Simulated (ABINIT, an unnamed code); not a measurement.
The system is SrCl2, space group Fm-3m.

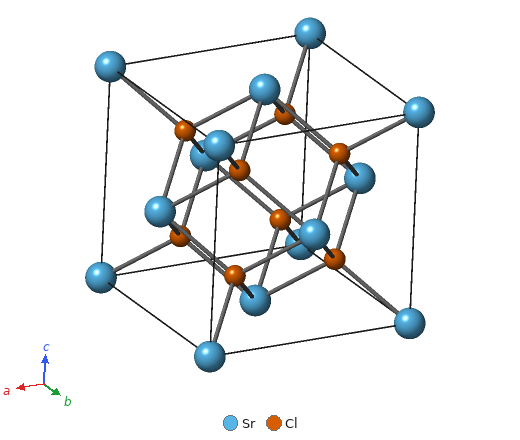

The structure (strontium blue, chlorine orange). Some periodic images of atoms are drawn too.

Symmetry: Fm-3m, No. 225, cubic system. Conventional cell: a = 6.799 Å, b = 6.799 Å, c = 6.799 Å, α = 90.00°, β = 90.00°, γ = 90.00°. Nearest to Sr lie 8 Cl at 2.94 Å. Nearest to Cl lie 4 Sr at 2.94 Å. Farther neighbours and most contacts between anions are not listed.

```cif
data_structure
_symmetry_space_group_name_H-M 'P 1'
_symmetry_Int_Tables_number 1
_cell_length_a 4.8076
_cell_length_b 4.8076
_cell_length_c 4.8076
_cell_angle_alpha 60.000
_cell_angle_beta 60.000
_cell_angle_gamma 60.000
_cell_volume 78.57
loop_
_atom_site_label
_atom_site_type_symbol
_atom_site_fract_x
_atom_site_fract_y
_atom_site_fract_z
_atom_site_occupancy
Sr1 Sr 0.00000 0.00000 0.00000 1
Cl2 Cl 0.25000 0.25000 0.25000 1
Cl3 Cl 0.75000 0.75000 0.75000 1
```

Method: DFT LDA, scalar-relativistic, plane waves, PseudoDojo norm-conserving pseudopotentials (unnamed code). Settings: cutoff 761.919 eV, 6×6×6 k-mesh, fixed occupations.

Static, non-resonant; transverse modes.

Q: What does the calculation give for the Raman spectrum?

3 atoms give 6 optical modes at Γ; symmetry groups them and decides which can show, and 1 distinct line is stronger than 1 % of the strongest. The crystal has an inversion centre, so only even (g) modes are Raman active. The strongest Raman line lies at 192 cm⁻¹ (T2g).

Raman lines, with heights relative to the strongest:

```tsv
position (cm⁻¹)	label	Raman activity (Å⁴/amu), powder, relative
155	T1u	0.0
192	T2g	100
```

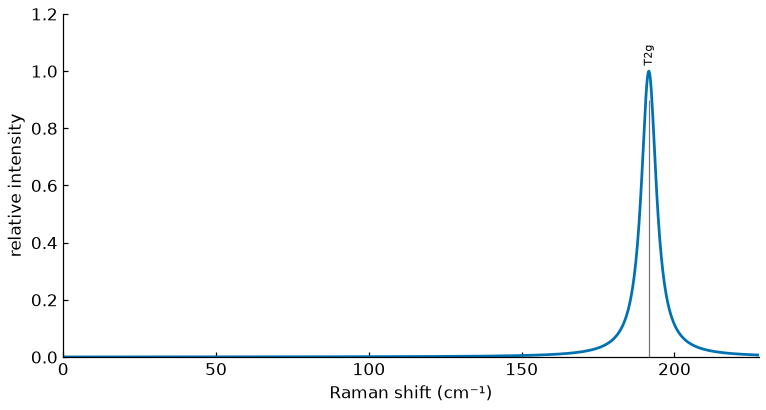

The Raman spectrum, broadened with Lorentzians of width 6 cm⁻¹; bars mark the lines.

Cost of the run (unnamed code, DFPT phonons and Raman tensors, LDA, SrCl2, 3 atoms, k-mesh 6×6×6, cutoff 761.9 eV): 81 s of wall time on 4 threads of Intel Xeon at 2.70GHz, shared host.

[Host names and launcher messages were left out of these logs when they were recorded.]

[Logs are printed without paths, hosts, clocks, repeated set-up lines and the standing remarks that a program may print on its own settings, such as how far it seeks lower states.]

[Hosts, paths, dates, database ids (printed as entryN), source tags and the programs' standing remarks are cut or masked in the printed files.]
